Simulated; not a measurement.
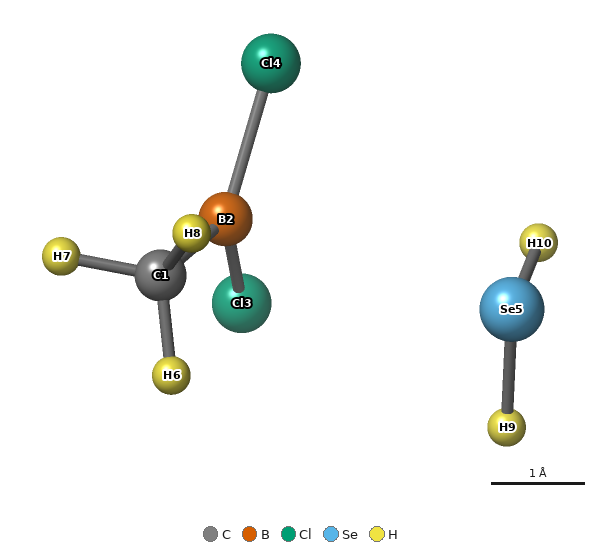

**Figure 1.** The structure as given in the input (ball-and-stick view, seen at a tilt; atoms are numbered from 1 in the order of the input). Sticks are drawn by distance; a stretched bond gets none, so the picture shows separate pieces. Bond lengths as drawn: B–C 1.55 Å, B–Cl 1.76 Å, C–H 1.09 to 1.10 Å and H–Se 1.47 Å.

# Molecular dynamics of CH₅BCl₂Se (part 1 of 2)

- system: CH₅BCl₂Se
- method: RKS revPBE-d4/def2-SVP

The geometry comes from this level: PBE0-D4/def2-TZVP. Figures and captions count atoms from 1; the log counts them from 0 in places.

The input:
```yaml
crystal:
  periodic: [false, false, false]
  atoms:
    - {symbol: C, position_ang: [-1.017271, -1.120576, 0.216347]}
    - {symbol: B, position_ang: [0.363655, -0.887008, -0.449332]}
    - {symbol: Cl, position_ang: [1.854278, -1.025702, 0.469515]}
    - {symbol: Cl, position_ang: [0.508500, -0.650982, -2.183716]}
    - {symbol: Se, position_ang: [0.167109, 2.513478, 0.085257]}
    - {symbol: H, position_ang: [-1.020036, -0.851722, 1.273039]}
    - {symbol: H, position_ang: [-1.240796, -2.193940, 0.154291]}
    - {symbol: H, position_ang: [-1.819530, -0.595238, -0.302738]}
    - {symbol: H, position_ang: [0.855996, 2.422757, 1.377141]}
    - {symbol: H, position_ang: [1.431194, 2.337732, -0.636802]}
basis:
  gaussian: {orbitals: def2-SVP}
hamiltonian: {xc: {name: revPBE}, dispersion: d4}
md: {timestep: 0.5 fs, n_steps: 20, ensemble: nvt_nose_hoover, temperature: 500, initial_velocities: maxwell_boltzmann, seed: 263}
```

Hardware: 4 threads of AMD EPYC, 15 GiB of memory available, shared host.

Command:
```bash
dft run in.yaml --threads 4 --pin off --events-out ev --progress --plain --max-ram 10444MiB
```

The program's output:
```
Functional definition: revPBE
  name "revPBE"
  cite "Zhang & Yang, Phys. Rev. Lett. 80, 890 (1998) doi:10.1103/PhysRevLett.80.890"
  cite "Perdew, Burke & Ernzerhof, Phys. Rev. Lett. 77, 3865 (1996) doi:10.1103/PhysRevLett.77.3865"
  parameter kappa = 1.245
  parameter beta = 0.06672455060314922
  exchange = pbe_x(kappa = kappa, mu = beta*pi^2/3)
  correlation = pbe_c(beta = beta)
1338 factors; their error is unknown
mean field evaluation 1: about -92157.8747 eV, gradient 5.2e1 eV
mean field evaluation 2: about -92149.1817 eV, gradient 7.3e1 eV
mean field evaluation 4: about -92164.6353 eV, gradient 5.4e0 eV
mean field evaluation 8: about -92164.7111 eV, gradient 4.4e-2 eV
mean field evaluation 16: about -92164.5760 eV, gradient 9.1e-5 eV
mean field -92164.57595209 eV, -3386.9856948459 hartree, gradient 1.7e-5 eV, S^2 0.000000; 0 other end points of the search recorded, 0 dependent functions left out
the calculation of the forces begins
reference -92164.57599448 eV, -3386.9856964038 hartree; 42, 42 occupied and 79, 79 virtual orbitals, 1338 factors
md step     0: t =     0.00 fs  T =   500.0 K  F+E_penalty+E_count = -92165.29794652 eV  E_kin = 0.517040 eV  conserved = -92164.78090653 eV  (27 SCF iters)
these checks for a lower state are left out or cut short: starts, cluster_reference, orbital_swaps, neighbouring_geometries, increment
1338 factors; their error is unknown
mean field -92164.58149462 eV, -3386.9858985301 hartree, gradient 1.2e-5 eV, S^2 0.000000; 0 other end points of the search recorded, 0 dependent functions left out
[... from here on the field's lines of each further geometry are left out, up to the last ...]
md step     1: t =     0.50 fs  T =   504.2 K  F+E_penalty+E_count = -92165.30244414 eV  E_kin = 0.521433 eV  conserved = -92164.78101145 eV  (28 SCF iters, 3 dispersion substeps)
md step     2: t =     1.00 fs  T =   505.4 K  F+E_penalty+E_count = -92165.30372367 eV  E_kin = 0.522636 eV  conserved = -92164.78108759 eV  (29 SCF iters, 3 dispersion substeps)
md step     3: t =     1.50 fs  T =   502.4 K  F+E_penalty+E_count = -92165.30059923 eV  E_kin = 0.519486 eV  conserved = -92164.78111240 eV  (28 SCF iters, 3 dispersion substeps)
md step     4: t =     2.00 fs  T =   494.8 K  F+E_penalty+E_count = -92165.29269434 eV  E_kin = 0.511614 eV  conserved = -92164.78107949 eV  (29 SCF iters, 3 dispersion substeps)
md step     5: t =     2.50 fs  T =   483.1 K  F+E_penalty+E_count = -92165.28054742 eV  E_kin = 0.499549 eV  conserved = -92164.78099703 eV  (29 SCF iters, 3 dispersion substeps)
md step     6: t =     3.00 fs  T =   468.6 K  F+E_penalty+E_count = -92165.26548498 eV  E_kin = 0.484600 eV  conserved = -92164.78088379 eV  (29 SCF iters, 3 dispersion substeps)
md step     7: t =     3.50 fs  T =   453.1 K  F+E_penalty+E_count = -92165.24932534 eV  E_kin = 0.468563 eV  conserved = -92164.78076378 eV  (30 SCF iters, 3 dispersion substeps)
md step     8: t =     4.00 fs  T =   438.4 K  F+E_penalty+E_count = -92165.23399572 eV  E_kin = 0.453340 eV  conserved = -92164.78066133 eV  (30 SCF iters, 3 dispersion substeps)
md step     9: t =     4.50 fs  T =   426.0 K  F+E_penalty+E_count = -92165.22114589 eV  E_kin = 0.440562 eV  conserved = -92164.78059587 eV  (30 SCF iters, 3 dispersion substeps)
md step    10: t =     5.00 fs  T =   417.1 K  F+E_penalty+E_count = -92165.21183908 eV  E_kin = 0.431283 eV  conserved = -92164.78057813 eV  (30 SCF iters, 3 dispersion substeps)
md step    11: t =     5.50 fs  T =   411.8 K  F+E_penalty+E_count = -92165.20638415 eV  E_kin = 0.425812 eV  conserved = -92164.78060727 eV  (30 SCF iters, 3 dispersion substeps)
md step    12: t =     6.00 fs  T =   409.8 K  F+E_penalty+E_count = -92165.20435248 eV  E_kin = 0.423734 eV  conserved = -92164.78067034 eV  (29 SCF iters, 3 dispersion substeps)
md step    13: t =     6.50 fs  T =   410.1 K  F+E_penalty+E_count = -92165.20478507 eV  E_kin = 0.424113 eV  conserved = -92164.78074484 eV  (29 SCF iters, 3 dispersion substeps)
md step    14: t =     7.00 fs  T =   411.8 K  F+E_penalty+E_count = -92165.20654655 eV  E_kin = 0.425838 eV  conserved = -92164.78080489 eV  (29 SCF iters, 3 dispersion substeps)
md step    15: t =     7.50 fs  T =   413.9 K  F+E_penalty+E_count = -92165.20872452 eV  E_kin = 0.428019 eV  conserved = -92164.78083090 eV  (28 SCF iters, 3 dispersion substeps)
md step    16: t =     8.00 fs  T =   416.1 K  F+E_penalty+E_count = -92165.21092785 eV  E_kin = 0.430267 eV  conserved = -92164.78081816 eV  (28 SCF iters, 3 dispersion substeps)
md step    17: t =     8.50 fs  T =   418.5 K  F+E_penalty+E_count = -92165.21334752 eV  E_kin = 0.432759 eV  conserved = -92164.78078183 eV  (28 SCF iters, 3 dispersion substeps)
md step    18: t =     9.00 fs  T =   421.6 K  F+E_penalty+E_count = -92165.21652251 eV  E_kin = 0.436005 eV  conserved = -92164.78075035 eV  (28 SCF iters, 3 dispersion substeps)
md step    19: t =     9.50 fs  T =   425.9 K  F+E_penalty+E_count = -92165.22090531 eV  E_kin = 0.440431 eV  conserved = -92164.78075140 eV  (28 SCF iters, 3 dispersion substeps)
the calculation of the forces begins
reference -92164.52245147 eV, -3386.9837287346 hartree; 42, 42 occupied and 79, 79 virtual orbitals, 1338 factors
1338 factors; their error is unknown
mean field evaluation 192: about -92164.5224 eV, gradient 1.1e-3 eV
mean field -92164.52240850 eV, -3386.9837271554 hartree, gradient 1.7e-5 eV, S^2 0.000000; 1 other end points of the search recorded, 0 dependent functions left out
the calculation of the forces begins
reference -92164.52245147 eV, -3386.9837287346 hartree; 42, 42 occupied and 79, 79 virtual orbitals, 1338 factors
md step    20: t =    10.00 fs  T =   431.3 K  F+E_penalty+E_count = -92165.22644399 eV  E_kin = 0.445972 eV  conserved = -92164.78079650 eV  (28 SCF iters, 3 dispersion substeps)
```

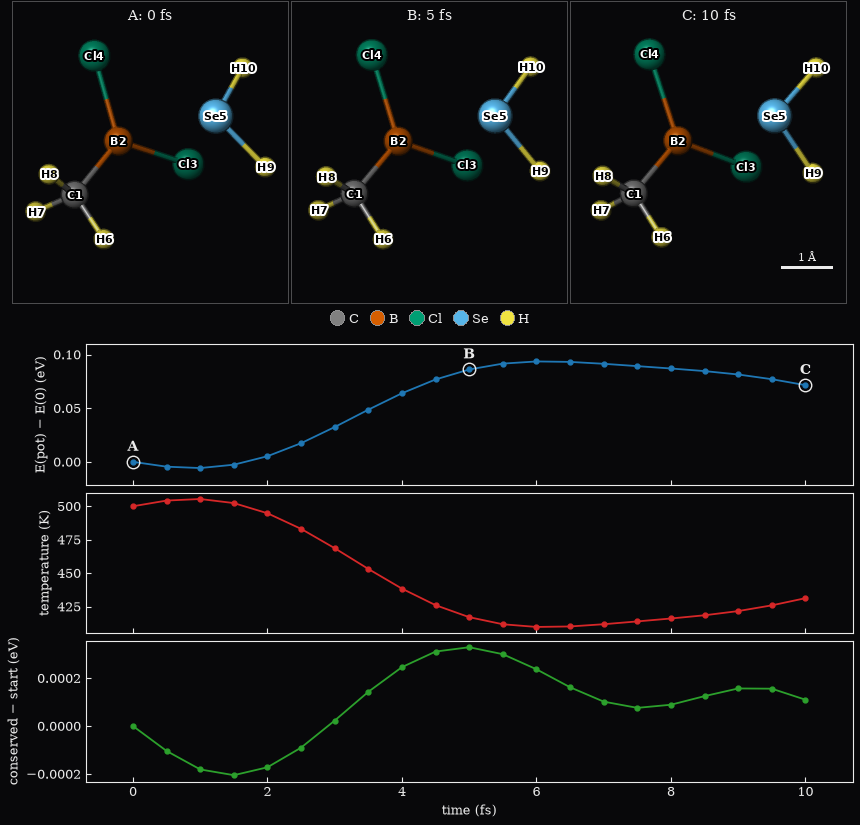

**Figure 2.** Frames of the molecular dynamics (ball-and-stick, seen at a tilt) above the curves, on which the letters mark them. The trajectory kept here has 21 frames over 10 fs. The temperature starts at 500 K, ranges from 410 to 505 K and averages 417 K over the second half. The potential energy ends 0.072 eV above its first value. The conserved quantity stays within 0.00053 eV. After an unweighted best fit of the last frame on the first, the root-mean-square displacement is 0.16 Å, and H10 has moved furthest (0.33 Å).

```
Total energy: -92165.22648697 eV, -3387.0096015617 hartree
Atom 0 at    -0.984095    -1.111859     0.201113 Å, force     0.485027    -0.314209    -0.095631 eV/Å
Atom 1 at     0.414411    -0.901237    -0.447588 Å, force    -0.531877     0.529705    -0.753680 eV/Å
Atom 2 at     1.875554    -1.082530     0.510996 Å, force     0.349290     0.008049    -0.050432 eV/Å
Atom 3 at     0.478111    -0.677622    -2.233225 Å, force     0.332480    -0.096710     0.475379 eV/Å
Atom 4 at     0.157148     2.551882     0.089146 Å, force     0.251086    -0.114590     0.182288 eV/Å
Atom 5 at    -1.036408    -0.814213     1.239866 Å, force     0.092020     0.157495     0.896831 eV/Å
Atom 6 at    -1.036091    -2.217235     0.182140 Å, force    -0.378926    -0.364781     0.085297 eV/Å
Atom 7 at    -1.849001    -0.699425    -0.311050 Å, force    -0.358020     0.157907    -0.567022 eV/Å
Atom 8 at     0.769248     2.148136     1.392043 Å, force    -0.126836     0.058730    -0.159867 eV/Å
Atom 9 at     1.520322     2.677760    -0.497596 Å, force    -0.114243    -0.021595    -0.013162 eV/Å
Dipole moment:    -0.062294     0.047163     0.225236 e Å
```

Trajectory as extended XYZ (Å, eV, eV/Å), 21 frames, from step=0 to step=20:
```
10
Properties=species:S:1:pos:R:3:forces:R:3 step=0 time_fs=0.0 energy=-92165.29795 temperature=500.0
C    -1.0173   -1.1206    0.2163    0.1177   0.0559  -0.0474
B     0.3637   -0.8870   -0.4493   -0.0572   0.0954   0.0296
Cl    1.8543   -1.0257    0.4695    0.4383  -0.0350   0.2786
Cl    0.5085   -0.6510   -2.1837    0.0396   0.0741  -0.5037
Se    0.1671    2.5135    0.0853   -0.5079   0.0336  -0.1700
H    -1.0200   -0.8517    1.2730   -0.0146   0.1285   0.5418
H    -1.2408   -2.1939    0.1543   -0.1144  -0.5228  -0.0261
H    -1.8195   -0.5952   -0.3027   -0.4171   0.2577  -0.2586
H     0.8560    2.4228    1.3771    0.1946  -0.0355   0.3190
H     1.4312    2.3377   -0.6368    0.3210  -0.0520  -0.1632
10
Properties=species:S:1:pos:R:3:forces:R:3 step=1 time_fs=0.5 energy=-92165.30244 temperature=504.2
C    -1.0144   -1.1205    0.2142   -0.0208   0.2245   0.1797
B     0.3666   -0.8886   -0.4482   -0.0660   0.1649  -0.0662
Cl    1.8550   -1.0285    0.4714    0.4540  -0.0396   0.2738
Cl    0.5069   -0.6523   -2.1861    0.0550   0.0587  -0.4330
Se    0.1666    2.5154    0.0854   -0.4472   0.0252  -0.1728
H    -1.0257   -0.8433    1.2761    0.0292   0.0285   0.3233
H    -1.2238   -2.1963    0.1538   -0.1642  -0.5316  -0.0099
H    -1.8262   -0.5942   -0.2976   -0.2948   0.1498  -0.2553
H     0.8528    2.4086    1.3783    0.1755  -0.0355   0.3143
H     1.4387    2.3551   -0.6300    0.2794  -0.0448  -0.1540
10
Properties=species:S:1:pos:R:3:forces:R:3 step=2 time_fs=1.0 energy=-92165.30372 temperature=505.4
C    -1.0116   -1.1204    0.2121   -0.1948   0.3649   0.4033
B     0.3695   -0.8902   -0.4471   -0.0743   0.2322  -0.1609
Cl    1.8558   -1.0313    0.4734    0.4687  -0.0441   0.2687
Cl    0.5053   -0.6536   -2.1886    0.0706   0.0435  -0.3631
Se    0.1660    2.5174    0.0856   -0.3580   0.0136  -0.1655
H    -1.0313   -0.8348    1.2798    0.0744  -0.0768   0.0899
H    -1.2072   -2.2000    0.1533   -0.2044  -0.4909   0.0092
H    -1.8335   -0.5929   -0.2930   -0.1479   0.0275  -0.2363
H     0.8500    2.3944    1.3802    0.1465  -0.0338   0.2884
H     1.4468    2.3725   -0.6236    0.2192  -0.0361  -0.1338
10
Properties=species:S:1:pos:R:3:forces:R:3 step=3 time_fs=1.5 energy=-92165.30060 temperature=502.4
C    -1.0088   -1.1202    0.2101   -0.3880   0.4645   0.6089
B     0.3723   -0.8918   -0.4460   -0.0830   0.2960  -0.2533
Cl    1.8566   -1.0341    0.4754    0.4822  -0.0482   0.2632
Cl    0.5037   -0.6549   -2.1911    0.0862   0.0287  -0.2944
Se    0.1654    2.5193    0.0858   -0.2452  -0.0008  -0.1479
H    -1.0367   -0.8266    1.2838    0.1201  -0.1805  -0.1358
H    -1.1911   -2.2049    0.1528   -0.2359  -0.4035   0.0301
H    -1.8412   -0.5914   -0.2890    0.0106  -0.0997  -0.2094
H     0.8475    2.3800    1.3827    0.1090  -0.0296   0.2435
H     1.4555    2.3897   -0.6175    0.1439  -0.0268  -0.1048
10
Properties=species:S:1:pos:R:3:forces:R:3 step=4 time_fs=2.0 energy=-92165.29269 temperature=494.8
C    -1.0061   -1.1200    0.2082   -0.5832   0.5170   0.7858
B     0.3752   -0.8933   -0.4449   -0.0931   0.3552  -0.3422
Cl    1.8574   -1.0370    0.4774    0.4943  -0.0519   0.2571
Cl    0.5021   -0.6563   -2.1936    0.1019   0.0145  -0.2273
Se    0.1648    2.5212    0.0860   -0.1150  -0.0172  -0.1207
H    -1.0418   -0.8187    1.2875    0.1649  -0.2764  -0.3360
H    -1.1756   -2.2107    0.1524   -0.2605  -0.2775   0.0516
H    -1.8489   -0.5903   -0.2855    0.1680  -0.2227  -0.1814
H     0.8453    2.3657    1.3859    0.0649  -0.0228   0.1827
H     1.4645    2.4068   -0.6117    0.0578  -0.0181  -0.0696
10
Properties=species:S:1:pos:R:3:forces:R:3 step=5 time_fs=2.5 energy=-92165.28055 temperature=483.1
C    -1.0035   -1.1196    0.2065   -0.7639   0.5223   0.9276
B     0.3780   -0.8947   -0.4440   -0.1057   0.4089  -0.4264
Cl    1.8583   -1.0398    0.4794    0.5048  -0.0549   0.2503
Cl    0.5005   -0.6576   -2.1961    0.1176   0.0009  -0.1622
Se    0.1642    2.5232    0.0862    0.0254  -0.0350  -0.0853
H    -1.0466   -0.8115    1.2904    0.2071  -0.3597  -0.4977
H    -1.1607   -2.2172    0.1521   -0.2803  -0.1248   0.0727
H    -1.8562   -0.5896   -0.2824    0.3127  -0.3336  -0.1582
H     0.8433    2.3512    1.3895    0.0166  -0.0133   0.1103
H     1.4737    2.4239   -0.6061   -0.0343  -0.0108  -0.0310
```
